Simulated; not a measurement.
# Te_S (+1) in a 56-atom cell of SrAl2S4 (Cccm), part 2 of 2

One charge state (+1) of a substitutional impurity in SrAl2S4 (Cccm), run in a cell of 56 host atoms with 1 S taken out and 1 Te put in.

Plane-wave PAW DFT, PBEsol; relaxation and single points of a defect supercell at fixed charge in a uniform background.

So far: The starting structure; Relaxing the atoms, PBEsol.

**3. Single point on the relaxed structure**

Level of this step: plane-wave PAW DFT, PBEsol; single point of a charged defect supercell on the structure relaxed with PBEsol.

The relaxed structure is kept and the sampling changed to a 2×2×2 shifted mesh. This run also reports how far each state near the gap is spread, and the spin density at the nuclei.

The sampling is now a 2×2×2 shifted mesh.

qp1_M1.point/input.yaml reads:

```yaml
crystal:
  checkpoint: "../qp1_M1.relax.run"
  host: checkpoint
total_charge: 1
basis:
  ecutwfc: 420
  xc_grid: 2
hamiltonian:
  xc: pbesol
kpoints:
  mp_grid: { grid: [2, 2, 2], shift: [0.5, 0.5, 0.5] }
magnetization:
  spin_polarized: true
  initial_magnetization: 1
  spin_locking: { lock_magnetization: hard }
scf:
  occupations: { method: fermi_dirac, width: 0.01 }
  max_iter: 60
output:
  forces: true
  eigenvalues: true
  charged_corrections:
    epsilon: [5.15, 4.65, 4.64]
    static_epsilon: [9.32, 8.46, 7.92]
    defect_position: [0.417431, 0.417431, 0.832569]
  eigenstates: { localisation: true }
  populations: true
  efg: {}
  band_densities: [{ bands: [v1, v1] }, { bands: [c1, c1] }]
  write_density: true
  write_potential: true
  volumetric_format: npy
checkpoint:
  read: "../qp1_M1.relax.run"
  write: "../qp1_M1.point.run"
  compress: false
  write_wavefunctions: false
  write_every: 100000
```

Command:

```bash
$ dft run input.yaml --threads 4 --pin off --max-ram 7536MiB --backend cpu --events-out ev --progress --plain --runs-dir out
```

Numbers of over 12 decimals in the logs are rounded to 6 here.

The log of the run:

```text
[...]
crystal.checkpoint: the structure is that of <dir>, a `relax` run, at its step 8: its result, under pbesol at a charge of 1 e; 56 atoms read, 0 with a starting moment; crystal.structure_sha256 for this input is
Sr, Te: output.efg is read without spin–orbit coupling, which moves field gradients at and beside such atoms by some per cent and up to a factor of two; PAW files take it under magnetization.noncollinear and magnetization.spin_orbit
[...]
Crystal: 56 atoms, lattice volume = 1277.713 Å³
Basis set: ecut = 420 eV, 24919 PW (Γ), exchange–correlation on 200×162×160 points (8 copies of the dense FFT grid, shifted against one another)
Bands: 221, of which v1, the nominal top of the filled ones, is band 165 counted from 1 (164 counted from 0)
Symmetry: 1 space group operations
[...]
k-points: 4 of 8 (time reversal used)
[...]
Stability of the state it starts from, as read at its close in the collinear treatment: not read negative (Ritz values of 1 − χ₀K, real part plus size of imaginary part, from 1.1 to 2.0, by its mixing steps under no symmetry); [...]
Starting moments: Σ|m| = 1 μB on 56 of 56 sites; this step starts from the density that it was given
[...]
iter 1 solved again at ethr=3.26e-6 eV; its pass at ethr=3.10e-3 eV (dr2=1.07e-2 eV) is discarded
[...]
SCF iter   8: F=-70749.580782 eV  HF=-70749.580782 eV  |F-HF|=3.35e-9  |Δ(HF+E_count)|=   3.78e-8  Δρ=2.70e-7 (↑1.76e-7 ↓2.70e-7)  dr2=6.14e-9  dr2_m=1.36e-10  M=1.000 μB ∫|m|=1.058 μB  ethr=7.66e-12  ⟨swp⟩=8.0  Hψ=10202  notcnv=0
SCF 1 converged in 8 iterations: F = -70749.580782 eV  dr2 = 6.14e-9
[...]
SCF converged after 8 iterations
[...]
Magnetization: 1.0000 μB (165.0000 up, 164.0000 down)
Absolute magnetization: 1.0594 μB (∫|ρ↑−ρ↓|, with the PAW one-centre terms)
[...]
Per-site moments (μB) at R_I (Å): [(0.00251424, 1.249388), (0.000213885, 1.255036), (0.00186556, 1.252610), [... 53 left out ...]
Free energy (F): -70749.580782 eV
[...]
Internal energy: -70749.580699 eV  (E = F + TS)
E sigma→0 (E₀):  -70749.580740 eV
Entropy (-TS):   -0.000083 eV (-0.001 meV/atom)
Fermi energy:    4.670018 (↑ 6.550246, ↓ 4.668107) eV
[...]
--- Forces (eV/Å), atoms counted from 1 ---
  atom   1  Sr     0.00705640    -0.01194873     0.00271499
  atom   2  Sr     0.00737511    -0.00054958    -0.00241564
  [... 3 atoms left out ...]
  atom   6  Sr     0.01803715    -0.00894070     0.00114246
  [... 1 atom left out ...]
  atom   8  Sr     0.00241325    -0.00992317    -0.00134830
  [... 3 atoms left out ...]
  atom  12  Al     0.00303943     0.00680874     0.04935115
  [... 1 atom left out ...]
  atom  14  Al    -0.01025038    -0.05879526     0.06283649
  [... 3 atoms left out ...]
  atom  18  Al    -0.00575079     0.01934767     0.01252240
  [... 14 atoms left out ...]
  atom  33  S      0.00840171     0.00258552    -0.01758648
  [... 14 atoms left out ...]
  atom  48  S      0.02984094     0.01050996     0.01542864
  atom  49  S      0.02836117    -0.02958161     0.03234636
  [... 2 atoms left out ...]
  atom  52  S      0.01755571    -0.02016722     0.00208483
  [... 1 atom left out ...]
  atom  54  Te    -0.03899892     0.05562136    -0.09407957
  [... 2 atoms left out ...]
  max |Σ_I F_I| component: 5.99e-6 eV/Å
--- PAW observables at the nuclei: V_zz in 10²¹ V/m², potentials from the cell's mean, atoms counted from 1 ---
  [... 10 lines on atoms farther from the defect left out ...]
  atom   6  Sr V_zz =    +3.767002   η = 0.0791   by run symmetry: allowed
            electrostatic potential = -5506.516563 V   contact ρ = 400381.055197 e/Å³   contact ρ_s (e/Å³): all electrons -0.024109, valence -0.023678
  [... 2 lines on atoms farther from the defect left out ...]
  atom   8  Sr V_zz =    +3.678905   η = 0.4511   by run symmetry: allowed
[...]
atom  12  Al V_zz =    +2.341044   η = 0.6107   by run symmetry: allowed
[...]
atom  14  Al V_zz =    -1.454826   η = 0.9834   by run symmetry: allowed
[...]
atom  18  Al V_zz =    -1.442597   η = 0.5167   by run symmetry: allowed
[...]
atom  33  S  V_zz =    +2.193941   η = 0.3118   by run symmetry: allowed
[...]
atom  48  S  V_zz =    -6.115452   η = 0.6467   by run symmetry: allowed
[...]
atom  49  S  V_zz =    -5.436557   η = 0.5079   by run symmetry: allowed
[...]
atom  52  S  V_zz =    -5.004493   η = 0.5465   by run symmetry: allowed
[...]
atom  54  Te V_zz =   +38.670709   η = 0.2164   by run symmetry: allowed
[...]
F Makov-Payne    = n/a  (the rows are of the electrons' constant alone; dft place-levels tells what screens the charge)
[...]
--- Band table (eV; the first three rows and the last of 8) ---
[...]
[... further k-points left out ...]
--- Löwdin populations: 56 sites ---
  site symbol       q [e]    m [muB]
     0     Sr      8.3197     0.0007
     1     Sr      8.3167    -0.0002
  [... 3 atoms left out ...]
     5     Sr      8.3277    -0.0001
  [... 1 atom left out ...]
     7     Sr      8.3284     0.0010
  [... 3 atoms left out ...]
    11     Al      2.5355     0.0047
  [... 1 atom left out ...]
    13     Al      2.5297    -0.0063
  [... 3 atoms left out ...]
    17     Al      2.4534    -0.0026
  [... 14 atoms left out ...]
    32      S      6.5117     0.1112
  [... 14 atoms left out ...]
    47      S      6.5009     0.0308
    48      S      6.5607     0.0219
  [... 2 atoms left out ...]
    51      S      6.5685     0.0062
  [... 1 atom left out ...]
    53     Te     16.0965     0.4549
  [... 2 atoms left out ...]
  spilling = 0.011925 (of n_electrons = 329.000000)
--- Band densities, each state counted as filled ---
  window                                       electrons  max residual (eV)  cut levels
  bands: [v1, v1]                    1.000000 + 1.000000             3.1e-4           0
  bands: [c1, c1]                    1.000000 + 1.000000             3.0e-4           0
```

Elapsed: 3.6 min, on 4 threads of Arm Neoverse V1, shared host; peak memory 5.6 GiB.

Under PBEsol at a 2×2×2 shifted mesh the largest force component on this structure is 0.09 eV/Å.

From eigenstates.tsv, first k-point; energies on the run's zero. The participation number counts the atoms that a state is spread over, of 56; bands count from 0.

```csv
spin,band,energy (eV),occupation,participation,largest share on,share
down,158,4.249,1.00,26.3,S55,0.09
down,159,4.367,1.00,30.0,S53,0.08
down,160,4.452,1.00,27.7,Te54,0.12
down,161,4.487,1.00,30.3,Te54,0.06
down,162,4.525,1.00,30.8,Te54,0.08
down,163,4.589,1.00,17.1,Te54,0.17
down,164,4.782,0.00,6.7,Te54,0.35
down,165,8.522,0.00,34.5,Sr6,0.07
down,166,8.592,0.00,31.0,Al12,0.08
down,167,8.690,0.00,49.8,Sr5,0.03
down,168,8.724,0.00,43.6,Al18,0.06
up,159,4.336,1.00,25.1,Te54,0.11
up,160,4.392,1.00,20.2,Te54,0.16
up,161,4.463,1.00,26.0,S44,0.06
up,162,4.503,1.00,31.9,S37,0.05
up,163,4.527,1.00,25.6,Te54,0.12
up,164,4.579,1.00,18.4,Te54,0.14
up,165,8.504,0.00,31.8,Sr6,0.07
up,166,8.568,0.00,31.4,Al12,0.08
up,167,8.683,0.00,50.0,Sr5,0.03
up,168,8.718,0.00,43.7,Al18,0.06
up,169,8.781,0.00,50.2,Sr1,0.04
```

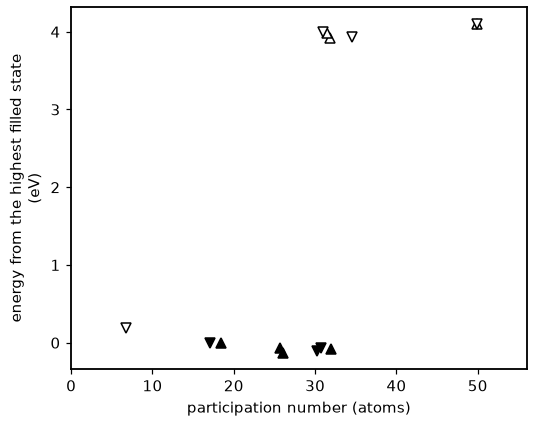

States next to the filling edge at the first k-point: energy against spread. Filled marks are occupied, open marks empty; triangles up and down are the spins.

Under PBEsol at the first k-point of a 2×2×2 shifted mesh, the highest filled state is spin down, spread over 17 of 56 atoms, and the lowest empty one, 0.19 eV above it, is spin down, spread over 7 of 56 atoms.

Löwdin populations of the atoms near the centre, and their excess over far atoms of the same element, which can also hold differences between inequivalent host sites (the log counts sites from 0):

```csv
atom,distance from the centre (Å),electrons,excess
Te54,0.21,16.097,-
Al14,2.45,2.530,0.082
Al12,2.51,2.535,0.088
Sr8,3.30,8.328,0.009
Sr6,3.35,8.328,0.008
S49,3.47,6.561,0.002
S52,3.50,6.568,0.009
S48,3.52,6.501,-0.058
```

The largest moments in the atoms' spheres: Te54 0.20, S33 0.06, S31 0.04, S26 0.04, S48 0.02, S32 0.02 μB.

Isotropic hyperfine couplings from the contact spin densities (Fermi contact term with core polarisation, no dipolar part), the largest:

```csv
atom,isotope,distance from the centre (Å),contact spin density (e/Å³),A (MHz)
Te54,125Te,0.21,-0.138,29.0
S26,33S,3.82,0.204,10.4
Al14,27Al,2.45,-0.0596,-10.3
Al12,27Al,2.51,-0.0390,-6.7
S49,33S,3.47,0.0860,4.4
S32,33S,3.86,0.0826,4.2
S33,33S,3.78,0.0712,3.6
Al18,27Al,3.81,-0.0175,-3.0
Al13,27Al,5.50,-0.0175,-3.0
Al19,27Al,5.67,0.0165,2.9
```

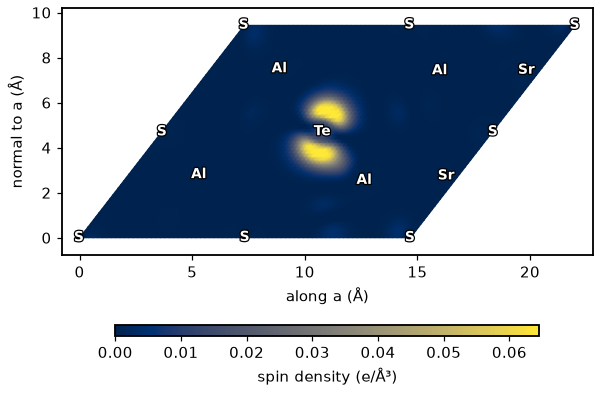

Spin density in the ac plane at fractional y = 0.417, through the centre, with atoms of Sr and Al and S and Te within 0.45 Å of it.

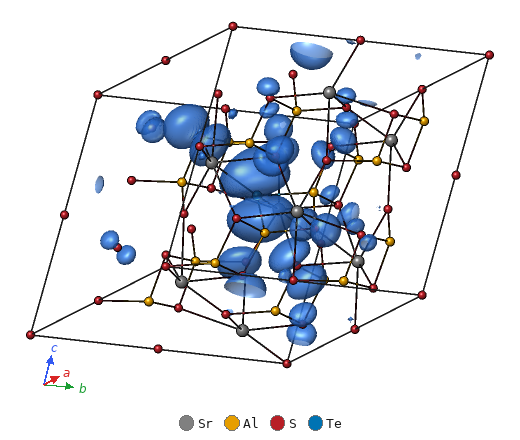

Surface of spin density = 0.0035 e/Å³, which holds about 70 % of the integral of its size. Bonds to atoms that aren't drawn are left out.

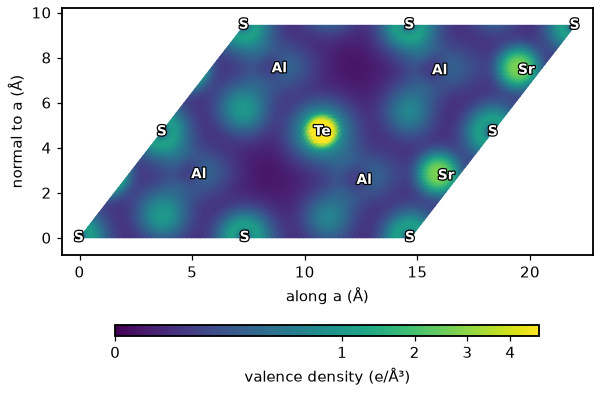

Valence density in the ac plane at fractional y = 0.417, through the centre, with atoms of Sr and Al and S and Te within 0.45 Å of it. It is the smooth field of the valence electrons, not physical close to the nuclei. The colour scale is stretched toward low values.

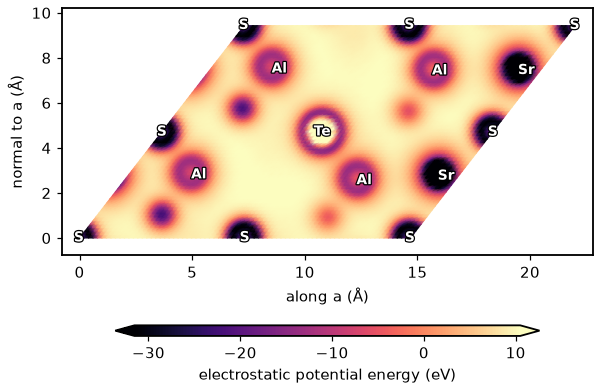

Electrostatic potential energy in the ac plane at fractional y = 0.417, through the centre, with atoms of Sr and Al and S and Te within 0.45 Å of it. With pseudopotentials it is smooth inside the atoms' cores, unlike the true potential.

From the caveats of place-levels on the PBEsol run of this state at a 2×2×2 shifted mesh, each cut to its opening words:

- charge +1 (1 μB): it parts from the run at its places by a charge that spreads by about 1.9 Å along one vector (1.6 Å or more is wide), by its potential at epsilon [5.15, 4.65, [...]
- charge +1 (1 μB): a band-filling correction moves a carrier to the host's band edge, which changes its energy by -0.028 eV
- charge +1 (1 μB): its displacements don't fall off away from the defect: farther atoms stand 0.045 Å off the host's places

**4. What came out**

| Item | Value |
| --- | --- |
| charge | +1 |
| total moment | 1.00 μB, locked in the input |
| energy gained in the first finished relaxation of this state as set up | 1.89 eV, from the randomly displaced start |
| largest displacement from the ideal sites | 0.28 Å |
| neighbours of Te54 | Al 2.61, Al 2.63, Sr 3.22, Sr 3.35, S 3.40, S 3.41 Å |
| move of Te54 off its site | 0.21 Å |
| highest filled state at the first k-point | spin down, spread over 17 of 56 atoms |
| lowest empty state at the first k-point | 0.19 eV above it, spin down, spread over 7 of 56 atoms |

What this shows: At charge +1 the cell relaxes by 1.89 eV from its start (a figure that depends in part on that start) in its first finished relaxation; after the last one (PBEsol) atoms stand up to 0.28 Å from the ideal sites; at the first k-point the highest filled state is spread over 17 of 56 atoms and the lowest empty one lies 0.19 eV above it. place-levels (PBEsol) holds charge +1 at 1 μB, and puts (+1/0) at -0.01 eV (with band filling) above the valence top, with a gap of 3.80 eV. The energy fell by 1.890 eV from the randomly displaced start; against the sites as typed, Al12 ends farthest off, by 0.28 Å, once the mean shift is taken out. Against a neutral run at the same places, place-levels reads the difference in charge as wide (1.90 Å where it is widest against the cell, wide from 1.60 Å); the carrier so read can be that of either run. Under PBEsol at a 2×2×2 shifted mesh, the place-levels run that reads this state adds a band-filling term of -0.03 eV, which it does where it finds carriers beyond a band edge of the host. What this leaves open: PBEsol makes the gap too small and tends to spread out bound carriers; spin–orbit coupling, which can matter with heavy atoms, is left out.

[Logs are printed without paths, hosts, clocks, repeated set-up lines and the standing remarks that a program may print on its own settings, such as how far it seeks lower states.]

[Hosts, paths, dates, database ids (printed as entryN), source tags and the programs' standing remarks are cut or masked in the printed files.]

[A defect's name tells the site on which it was built; relaxed atoms can leave that site.]

[For some hosts the program warned that the k-mesh of the response run may be too coarse for force constants and the static dielectric constant; such warnings are not shown here.]
